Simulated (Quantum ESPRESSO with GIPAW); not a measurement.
# Parts of the ²³Na shielding in Na₃ScF₆

Na₃ScF₆, cubic, space group Fm3̄m (No. 225). Shieldings were computed by the GIPAW method with PBEsol in Quantum ESPRESSO, after the atoms had been relaxed in the given cell. The method adds up four parts: the currents of the core electrons, of the valence electrons as smooth waves, and two corrections for what these waves miss close to the nucleus, one diamagnetic and one paramagnetic.

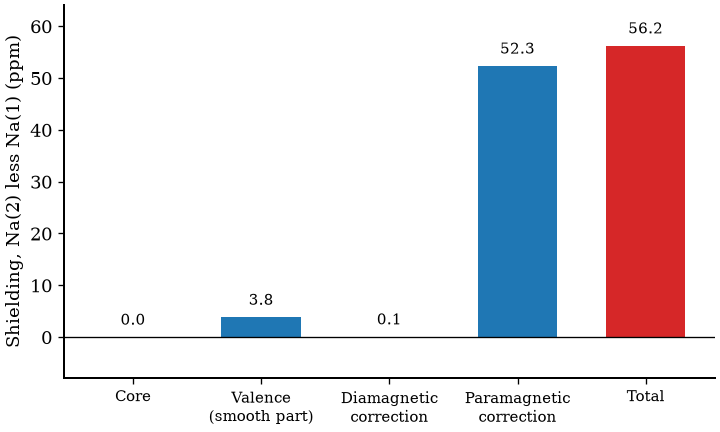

| site | neighbours | core | valence | diamagnetic corr. | paramagnetic corr. | shielding (ppm) |
| --- | --- | --- | --- | --- | --- | --- |
| Na(1) | six F at 2.21 Å | 376.7 | 126.9 | 108.2 | −75.9 | 535.9 |
| Na(2) | 12 F at 2.98 Å | 376.7 | 130.8 | 108.3 | −23.6 | 592.1 |

Na(2) is shielded by 56.2 ppm more than Na(1). Most of this, 52.3 ppm, comes from the paramagnetic correction. The core part is that of the free atom and so the same on both. The paramagnetic part depends on how easily the field mixes filled with empty states around the atom, which is where neighbours and bonds tell. The structure is taken as given: this run doesn't tell whether it is the form that the compound takes at room conditions.

Measured cost of this study's runs, whether or not they are used above (PBEsol, Na3ScF6, 10 atoms, k-mesh 3×3×3, cutoff 75 Ry), all on 4 MPI ranks of Intel Xeon Platinum 8488C (Sapphire Rapids), shared host:

| program | run | wall time |
| --- | --- | --- |
| Quantum ESPRESSO's pw.x | SCF | 44 s |
| Quantum ESPRESSO's gipaw.x | NMR shieldings | 5.9 min |

Each time is that of one step. Some steps read the files of earlier runs, which need not all be listed here.

[This study's Quantum ESPRESSO runs used a patched development version (8.0dev).]
